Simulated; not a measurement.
**Geometry relaxation of Ga$_{23}$CoSe$_{24}$ (part 1 of 3)**

System: Ga$_{23}$CoSe$_{24}$ (defect cell, 48 atoms in the cell).
Method: DFT PBEsol, scalar-relativistic, plane waves, PAW, spin-polarised.

The structure derives from a Materials Project entry. It belongs to a series of runs on one base structure; here: Co on a Ga site (a), charge +0, atoms relaxed at the host's cell, started again with a moment of 4 μB. Figures and captions count atoms from 1; the log counts them from 0 in places.

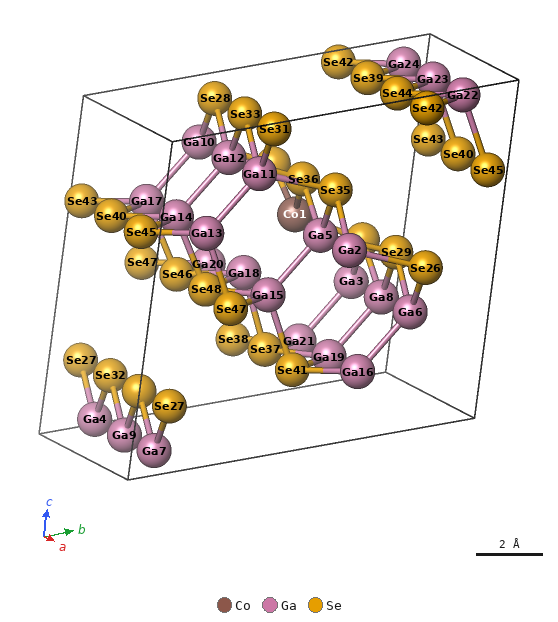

Fig. 1: The starting structure (ball-and-stick view of the cell of the calculation, seen slightly off an axis; atoms are numbered from 1 in the order of the input). An atom can appear more than once, as a periodic image.

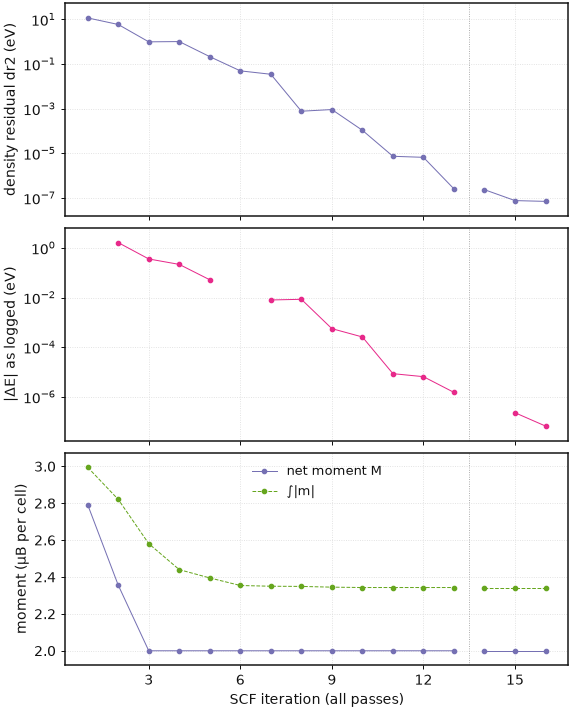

Fig. 2: Convergence of the self-consistent field: density residual dr2, size of the energy change and magnetic moment against the SCF iteration. The dotted lines part the SCF passes of the relaxation: geometry steps, rejected trials and re-solves on a re-selected basis. The passes take 13 and 3 iterations. The net moment goes from 2.8 to 2.0 μB per cell.

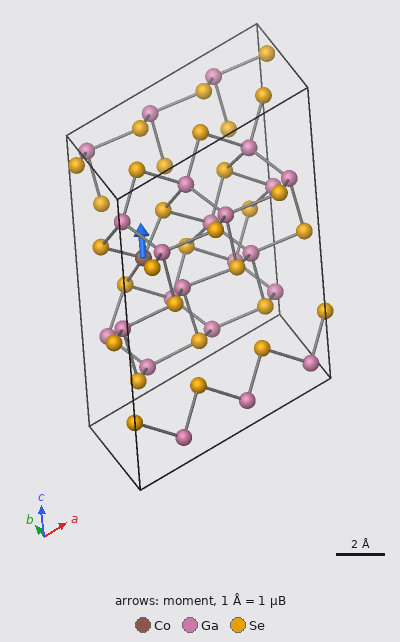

Fig. 3: Magnetic moments of the sites as blue arrows (ball-and-stick view of the cell of the calculation, seen slightly off an axis); small moments hardly show. The run is collinear, so the axis drawn is arbitrary. Site moments: Co1 (1.52 μB). They are counted near the atoms and needn't add up to the moment of the cell. Atoms are counted from 1 in the order of the input.

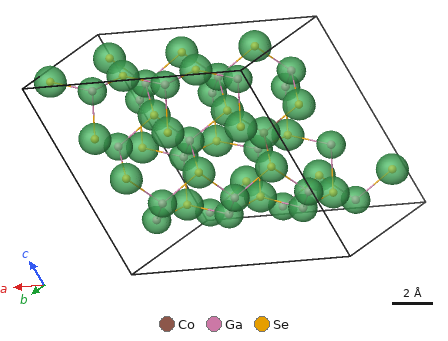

Fig. 4: Isosurface of the valence charge density (pseudo) at 1 e/Å³ (green), seen at an oblique angle. Sticks mark near contacts. The outline is the calculation cell. At this value the density breaks into separate islands; it holds about 70 % of the electrons treated as valence (semicore included). It is pinched off along the Co–Se (2.29 Å), Ga–Ga (2.43 Å) and Ga–Se (2.45 Å) contacts. On the grid the lowest density along these lines, outside the cores, is 0.59 e/Å³ (Co–Se, 2.29 Å), 0.46 e/Å³ (Ga–Ga, 2.43 Å) and 0.47 e/Å³ (Ga–Se, 2.45 Å). Core electrons are frozen (PAW), so the fields are smoothed inside the atomic spheres.

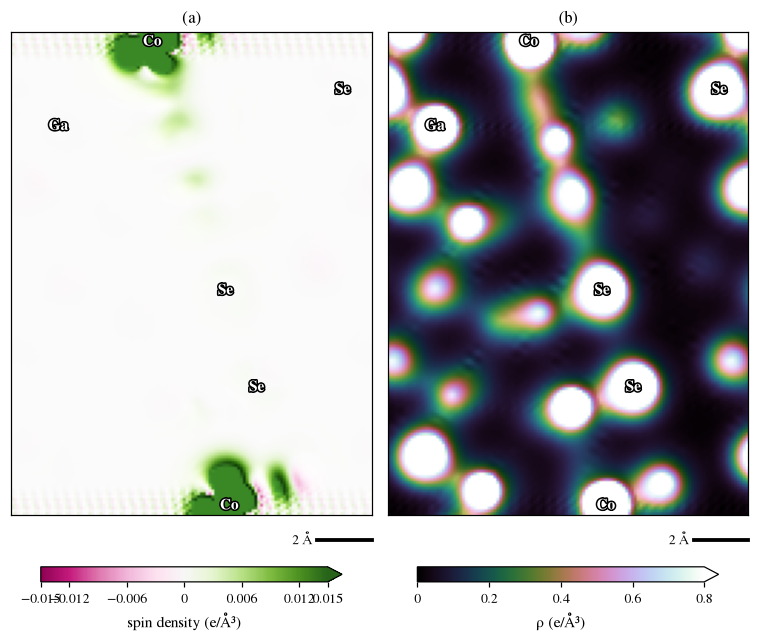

Fig. 5: (a) spin density (up minus down); (b) valence charge density (pseudo) on the (11̄0) plane of the calculation cell. Atoms in the plane: Co, Ga and Se. Away from the nuclei the density in this plane falls to 0.002 e/Å³ at its lowest. The spin density sits on Co: +1.5 μB in one cell of 48 atoms. The cell of the calculation (48 atoms) carries 2.0 μB net.

The input that produced these results follows, with the program's output.

### Input file
```yaml
crystal:
  lattice:
    - [-11.2407157535, 0.0, 0.0]
    - [-5.6203578768, 5.4081918885, -8.1684585181]
    - [-5.6203578768, -7.5714686439, -8.1684585181]
  atoms:
    - { symbol: Co, position: [0.2461125492, 0.6019561821, 0.5724853862], spin: 4.0 }
    - { symbol: Ga, position: [0.9227956736, 0.5872659979, 0.5611170072] }
    - { symbol: Ga, position: [0.0903454698, 0.8378115031, 0.3099905569] }
    - { symbol: Ga, position: [0.2589251063, 0.0860858881, 0.0627305659] }
    - { symbol: Ga, position: [0.5954879879, 0.5872659979, 0.5611170072] }
    - { symbol: Ga, position: [0.759491029, 0.8360361703, 0.3116484383] }
    - { symbol: Ga, position: [0.9262193752, 0.0865511856, 0.0612485693] }
    - { symbol: Ga, position: [0.4285191369, 0.8378115031, 0.3099905569] }
    - { symbol: Ga, position: [0.5926475365, 0.0865511856, 0.0612485693] }
    - { symbol: Ga, position: [0.0920694568, 0.3338318643, 0.8143093586] }
    - { symbol: Ga, position: [0.7590317921, 0.3372512729, 0.8113518096] }
    - { symbol: Ga, position: [0.426455987, 0.3338318643, 0.8143093586] }
    - { symbol: Ga, position: [0.9084326655, 0.1627874568, 0.6870138789] }
    - { symbol: Ga, position: [0.575210966, 0.1602741382, 0.6909500712] }
    - { symbol: Ga, position: [0.7448123731, 0.4138247546, 0.4371948645] }
    - { symbol: Ga, position: [0.9085522682, 0.6621877776, 0.1873743528] }
    - { symbol: Ga, position: [0.2402314912, 0.1602741382, 0.6909500712] }
    - { symbol: Ga, position: [0.3914713559, 0.4323675862, 0.4513563686] }
    - { symbol: Ga, position: [0.5772569651, 0.6649730183, 0.1859464738] }
    - { symbol: Ga, position: [0.0708346744, 0.4138247546, 0.4371948645] }
    - { symbol: Ga, position: [0.2384902095, 0.6649730183, 0.1859464738] }
    - { symbol: Ga, position: [0.7416952714, 0.9125583545, 0.9368091652] }
    - { symbol: Ga, position: [0.4082538949, 0.9119048874, 0.9382539894] }
    - { symbol: Ga, position: [0.0756038756, 0.9125583545, 0.9368091652] }
    - { symbol: Se, position: [0.1953879843, 0.8254663758, 0.4504243222] }
    - { symbol: Se, position: [0.8531437005, 0.8377260718, 0.4549142274] }
    - { symbol: Se, position: [0.0193330691, 0.0885830201, 0.2048046915] }
    - { symbol: Se, position: [0.1871823116, 0.336333019, 0.9559690245] }
    - { symbol: Se, position: [0.5208826671, 0.8377260718, 0.4549142274] }
    - { symbol: Se, position: [0.6882110094, 0.0859627053, 0.2042819426] }
    - { symbol: Se, position: [0.8521959521, 0.3371436022, 0.9559788639] }
    - { symbol: Se, position: [0.3539458859, 0.0885830201, 0.2048046915] }
    - { symbol: Se, position: [0.5213482484, 0.3371436022, 0.9559788639] }
    - { symbol: Se, position: [0.0311945431, 0.578790637, 0.6971929677] }
    - { symbol: Se, position: [0.6854278778, 0.5884857502, 0.7073251608] }
    - { symbol: Se, position: [0.3594885188, 0.578790637, 0.6971929677] }
    - { symbol: Se, position: [0.4711589023, 0.501971454, 0.2223774081] }
    - { symbol: Se, position: [0.1469307123, 0.494807273, 0.2104720353] }
    - { symbol: Se, position: [0.3143674495, 0.7447579541, 0.959685818] }
    - { symbol: Se, position: [0.4802070781, 0.9945236905, 0.7117288199] }
    - { symbol: Se, position: [0.8144566461, 0.494807273, 0.2104720353] }
    - { symbol: Se, position: [0.9799794393, 0.745744671, 0.960963117] }
    - { symbol: Se, position: [0.1470397524, 0.99431588, 0.7100624585] }
    - { symbol: Se, position: [0.647855445, 0.7447579541, 0.959685818] }
    - { symbol: Se, position: [0.8152485758, 0.99431588, 0.7100624585] }
    - { symbol: Se, position: [0.3082810829, 0.258172674, 0.4666142333] }
    - { symbol: Se, position: [0.9821873606, 0.2421592551, 0.4601326904] }
    - { symbol: Se, position: [0.6335986764, 0.258172674, 0.4666142333] }
  host:
    lattice:
      - [1.8734526256, 1.0816383777, 8.1684585181]
      - [-1.8734526256, 1.0816383777, 8.1684585181]
      - [0.0, -2.1632767554, 8.1684585181]
    atoms:
      - { symbol: Ga, position: [0.9502009624, 0.9502009624, 0.9502009624] }
      - { symbol: Ga, position: [0.0494536843, 0.0494536843, 0.0494536843] }
      - { symbol: Se, position: [0.2357233703, 0.2357233703, 0.2357233703] }
      - { symbol: Se, position: [0.4306219829, 0.4306219829, 0.4306219829] }
basis:
  ecutwfc: 420
  xc_grid: 2
kpoints:
  mp_grid: { grid: [2, 2, 2], shift: [0.0, 0.0, 0.0] }
hamiltonian:
  xc: pbesol
scf:
  occupations: { method: gaussian, width: 0.01 }
output:
  forces: true
  stress: false
  eigenvalues: true
  populations: true
  charged_corrections:
    defect_position: [0.25863478, 0.58714832, 0.5622488]
    epsilon: [[11.2382, 0.0, 0.0], [0.0, 11.2382, 0.0], [0.0, 0.0, 6.4984]]
  write_density: true
  write_potential: true
  elf: true
  volumetric_format: npy
magnetization:
  spin_polarized: true
relax:
  adjacent_minimum: "off"
  f_tol: 0.025
  max_steps: 45
```

Launch command:
```bash
dft run input.yaml --threads 4 --pin off --max-ram 10240MiB --backend cpu --events-out ev --progress --plain --runs-dir out
```

### Output
```
Warning: where an SCF of this run starts from atoms to list the orders of its open shells, Co (site 0, from 0) starts with 3.00 μB on its 3d shell, in the place of the 4.00 μB that the deck gives it: its open shells can hold no more by Hund's first rule. To start from spheres of the given moment, type scf.initial_density.shell_occupations: []
Engine: dft, x86_64-unknown-linux-gnu
Pseudopotentials: kind: paw
Pseudopotential: Co, paw, valence charge 17, recommended cutoff 420 eV (normal), Co.paw
Pseudopotential: Ga, paw, valence charge 13, recommended cutoff 420 eV (normal), Ga.paw
Pseudopotential: Se, paw, valence charge 16, recommended cutoff 420 eV (normal), Se.paw
Functional definition: PBEsol
  exchange = pbesol_x
  correlation = pbesol_c
Crystal: 48 atoms, lattice volume = 1191.784 Å³
Basis set: ecut = 420 eV, 23309 PW (Γ), exchange–correlation on 160×160×180 points (8 copies of the dense FFT grid, shifted against one another)
Bands: 423, of which v1, the nominal top of the filled ones, is band 350 counted from 1 (349 counted from 0)
Symmetry: 2 space group operations
Space group: Cm (ITA 8), of the structure as read, at distance tolerance 1.1e-4 Å
Magnetic group: BNS 8.32 (UNI 39), of the structure as read, at distance tolerance 1.1e-4 Å
k-points: 6 of 8
Non-local potential: Co, projectors of the file, l = 0: 3, l = 1: 2, l = 2: 3, l = 3: 1
Non-local potential: Ga, projectors of the file, l = 0: 2, l = 1: 2, l = 2: 3, l = 3: 1
Non-local potential: Se, projectors of the file, l = 0: 2, l = 1: 2, l = 2: 3, l = 3: 1
PAW form: soft (Blöchl's): semilocal exchange-correlation on the pseudo side does not see the compensation charge
PAW frozen core: Co, regenerated for the run's functional, and the local potential with it (the file was generated under x = pbe(κ = 0.804, μ = 0.2195149727645171), c = pbe(β = 0.06672455060314922))
PAW frozen core: Ga, regenerated for the run's functional, and the local potential with it (the file was generated under x = pbe(κ = 0.804, μ = 0.2195149727645171), c = pbe(β = 0.06672455060314922))
PAW frozen core: Se, regenerated for the run's functional, and the local potential with it (the file was generated under x = pbe(κ = 0.804, μ = 0.2195149727645171), c = pbe(β = 0.06672455060314922))
PAW one-centre angular grid: Co, 590 points (default); XC on 64 Gauss nodes
PAW one-centre angular grid: Ga, 590 points (default); XC on 64 Gauss nodes
PAW one-centre angular grid: Se, 590 points (default); XC on 64 Gauss nodes
Initial density: superposition of atomic densities (chi_scale 0.1, normalization cell)
Starting moments: Σ|m| = 4 μB on 1 of 48 sites
Initial wavefunctions: pseudopotential atomic-orbital guess
Functional: x = pbesol(κ = 0.804, μ = 0.12345679012345678), c = pbesol(β = 0.046)
iter 1 solved again at ethr=1.66e-3 eV; its pass at ethr=3.10e-3 eV (dr2=1.16e1 eV) is discarded
SCF iter   1: F=—  HF=-221393.857359 eV  |F-HF|=—  |Δ(HF+E_count)|=         —  Δρ=1.72e-2 (↑1.69e-2 ↓1.72e-2)  dr2=1.17e1  dr2_m=3.53e-1  M=2.792 μB ∫|m|=2.995 μB  β_m=0.30  ethr=1.66e-3  ⟨swp⟩=1.0  Hψ=22966  notcnv=0
Mixer restart at iter 1: flushing history
preconditioner: auto → Resta (q_TF=auto, 2.497 Å⁻¹)  ε∞=3.6  [insulator: Δε(μ)=0.013 eV  Ē_g=14.051 eV  σ=0.010 eV  W_gap=0.63  n_scr=306 (ndim 8)  ℏωp=22.9 eV  f_vac=0.076  D(μ)=29.46/eV (n_scr^D=196)  ε∞_Penn≈3.6]
spin=Collinear: Resta preconditioning applied to the charge; magnetization (m = ρ↑ − ρ↓) channel mixes plain (no charge-response kernel on spin).
SCF iter   2: F=—  HF=-221392.227299 eV  |F-HF|=—  |Δ(HF+E_count)|=    1.63e0  Δρ=1.48e-2 (↑1.23e-2 ↓1.48e-2)  dr2=5.95e0  dr2_m=4.95e-1  M=2.356 μB ∫|m|=2.821 μB  β_m=0.62  ethr=1.66e-3  ⟨swp⟩=2.0  Hψ=5948  notcnv=0
preconditioner: auto → Kerker (q_TF=auto, 2.497 Å⁻¹)  [metal: Δε(μ)=0.001 eV  Ē_g=14.216 eV  σ=0.010 eV  W_gap=0.04  n_scr=306 (ndim 8)  ℏωp=22.9 eV  f_vac=0.081  D(μ)=31.63/eV (n_scr^D=202)]
spin=Collinear: Kerker preconditioning applied to the charge; magnetization (m = ρ↑ − ρ↓) channel mixes plain (no charge-response kernel on spin).
SCF iter   3: F=—  HF=-221392.585384 eV  |F-HF|=—  |Δ(HF+E_count)|=   3.58e-1  Δρ=9.29e-3 (↑9.29e-3 ↓4.04e-3)  dr2=9.92e-1  dr2_m=2.60e-1  M=2.000 μB ∫|m|=2.581 μB  β_m=0.64  ethr=8.50e-4  ⟨swp⟩=3.8  Hψ=11002  notcnv=0
SCF iter   4: F=—  HF=-221392.369684 eV  |F-HF|=—  |Δ(HF+E_count)|=   2.16e-1  Δρ=6.41e-3 (↑1.91e-3 ↓6.41e-3)  dr2=1.02e0  dr2_m=6.37e-2  M=2.000 μB ∫|m|=2.440 μB  β_m=0.65  ethr=1.42e-4  ⟨swp⟩=3.0  Hψ=10145  notcnv=0  defer=805
SCF iter   5: F=—  HF=-221392.317878 eV  |F-HF|=—  |Δ(HF+E_count)|=   5.18e-2  Δρ=3.23e-3 (↑3.23e-3 ↓1.37e-3)  dr2=2.15e-1  dr2_m=1.77e-2  M=2.000 μB ∫|m|=2.395 μB  β_m=0.56  ethr=1.42e-4  ⟨swp⟩=3.0  Hψ=9375  notcnv=0  defer=805
preconditioner: auto → Resta (q_TF=auto, 2.497 Å⁻¹)  ε∞=3.5  [insulator: Δε(μ)=0.492 eV  Ē_g=14.419 eV  σ=0.010 eV  W_gap=1.00  n_scr=306 (ndim 8)  ℏωp=22.9 eV  f_vac=0.108  D(μ)=0.00/eV (n_scr^D=0)  ε∞_Penn≈3.5]
spin=Collinear: Resta preconditioning applied to the charge; magnetization (m = ρ↑ − ρ↓) channel mixes plain (no charge-response kernel on spin).
SCF iter   6: F=—  HF=-221392.271184 eV  |F-HF|=—  |Δ(HF+E_count)|=         —  Δρ=1.95e-3 (↑1.95e-3 ↓5.88e-4)  dr2=4.97e-2  dr2_m=6.61e-3  M=2.000 μB ∫|m|=2.354 μB  β_m=0.56  ethr=3.07e-5  ⟨swp⟩=3.0  Hψ=10138  notcnv=0  defer=807
SCF iter   7: F=—  HF=-221392.279163 eV  |F-HF|=—  |Δ(HF+E_count)|=   7.98e-3  Δρ=1.09e-3 (↑1.09e-3 ↓8.78e-4)  dr2=3.50e-2  dr2_m=2.64e-4  M=2.000 μB ∫|m|=2.350 μB  β_m=0.78  ethr=7.10e-6  ⟨swp⟩=2.5  Hψ=9363  notcnv=0  defer=807
SCF iter   8: F=—  HF=-221392.287657 eV  |F-HF|=—  |Δ(HF+E_count)|=   8.49e-3  Δρ=1.69e-4 (↑1.31e-4 ↓1.69e-4)  dr2=7.74e-4  dr2_m=1.45e-4  M=2.000 μB ∫|m|=2.349 μB  β_m=0.76  ethr=5.00e-6  ⟨swp⟩=3.0  Hψ=9370  notcnv=0  defer=807
SCF iter   9: F=—  HF=-221392.288215 eV  |F-HF|=—  |Δ(HF+E_count)|=   5.58e-4  Δρ=1.92e-4 (↑1.15e-4 ↓1.92e-4)  dr2=9.19e-4  dr2_m=2.16e-5  M=2.000 μB ∫|m|=2.345 μB  β_m=0.88  ethr=1.11e-7  ⟨swp⟩=2.1  Hψ=9681  notcnv=0  defer=806
SCF iter  10: F=—  HF=-221392.288473 eV  |F-HF|=—  |Δ(HF+E_count)|=   2.58e-4  Δρ=4.92e-5 (↑4.66e-5 ↓4.92e-5)  dr2=1.08e-4  dr2_m=2.00e-7  M=2.000 μB ∫|m|=2.343 μB  β_m=0.79  ethr=1.11e-7  ⟨swp⟩=2.0  Hψ=9300  notcnv=0  defer=806
SCF iter  11: F=—  HF=-221392.288482 eV  |F-HF|=—  |Δ(HF+E_count)|=   8.58e-6  Δρ=2.22e-5 (↑1.30e-5 ↓2.22e-5)  dr2=7.40e-6  dr2_m=2.37e-6  M=2.000 μB ∫|m|=2.343 μB  β_m=0.77  ethr=1.54e-8  ⟨swp⟩=2.0  Hψ=9276  notcnv=0  defer=806
SCF iter  12: F=—  HF=-221392.288488 eV  |F-HF|=—  |Δ(HF+E_count)|=   6.50e-6  Δρ=1.90e-5 (↑7.45e-6 ↓1.90e-5)  dr2=6.65e-6  dr2_m=4.39e-7  M=2.000 μB ∫|m|=2.343 μB  β_m=0.74  ethr=1.06e-9  ⟨swp⟩=2.0  Hψ=9276  notcnv=0  defer=806
SCF iter  13: F=-221392.288490 eV  HF=-221392.288490 eV  |F-HF|=2.01e-7  |Δ(HF+E_count)|=   1.51e-6  Δρ=2.51e-6 (↑2.36e-6 ↓2.51e-6)  dr2=2.56e-7  dr2_m=5.41e-9  M=2.000 μB ∫|m|=2.343 μB  ethr=9.50e-10  ⟨swp⟩=12.1  Hψ=44690  notcnv=0
SCF 1 converged in 13 iterations: F = -221392.288490 eV  dr2 = 2.56e-7
  greatest PAW one-centre occupation: 1.002 electrons in one spin orbital (limit 2), on the Co atom at site 0 (counted from 0), in its partial waves of l = 1
relax step   1: F+E_penalty+E_count = -221392.28848976 eV  Δ(F+E_penalty+E_count) = +0.000e0 eV  max|allowed force component| = 1.627e-2 eV/Å  Δτ_max = 0.0000 Å  (13 SCF iters, dr2 threshold 1.56e-5 eV, accepted)
Initial density: handed on by an earlier stage of this run
Starting moments: Σ|m| = 4 μB on 1 of 48 sites; this step starts from the density that it was given
Initial wavefunctions: those handed on with the density
iter 1 solved again at ethr=3.37e-11 eV; its pass at ethr=3.10e-3 eV (dr2=2.36e-7 eV) is discarded
```

Cost: the PBEsol relaxation behind this (48 atoms in its input) took 2.1 min (wall time) on 4 threads of AMD EPYC 9R45 (Zen 5), with a peak memory of 7.4 GiB. The machine was shared, so the time is rough. The program was a development build.
